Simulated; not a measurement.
# Bands of CsSnI₃ along high-symmetry lines

CsSnI₃ (space group Pm3̄m, No. 221); a = 6.206 Å. The bands below were taken from a PBE calculation by the program (a plane-wave cutoff of 420 eV and 4 × 4 × 4 k-points). Dots are the computed points. Zero is the top of the valence band.

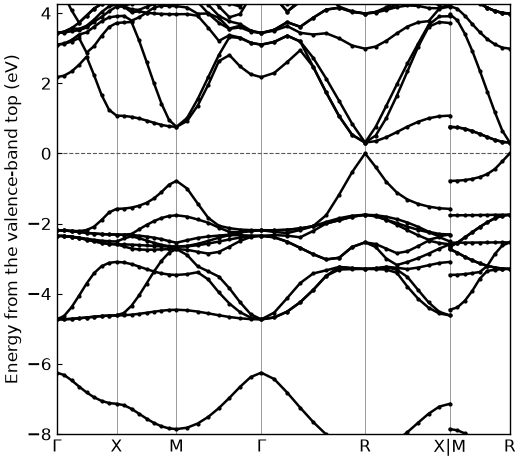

Both band edges lie at R on this path. The smallest gap on the path, 0.31 eV, is a vertical one to within 0.01 eV. The uppermost set of filled bands, nine in number, spans 4.7 eV on these lines. No spin–orbit coupling is included, which for I and Sn changes the bands noticeably.

| point | highest filled (eV) | lowest empty (eV) | difference (eV) |
| --- | --- | --- | --- |
| Γ | −2.19 | 2.17 | 4.36 |
| X | −1.58 | 1.08 | 2.66 |
| M | −0.79 | 0.76 | 1.54 |
| R | 0.00 | 0.31 | 0.31 |

Cost of the run (SCF and bands, PBE, CsSnI3, 5 atoms, k-mesh 4×4×4, cutoff 420 eV): 11 s of wall time on 4 threads of Intel Xeon at 2.50GHz (Skylake/Cascade Lake), shared host.
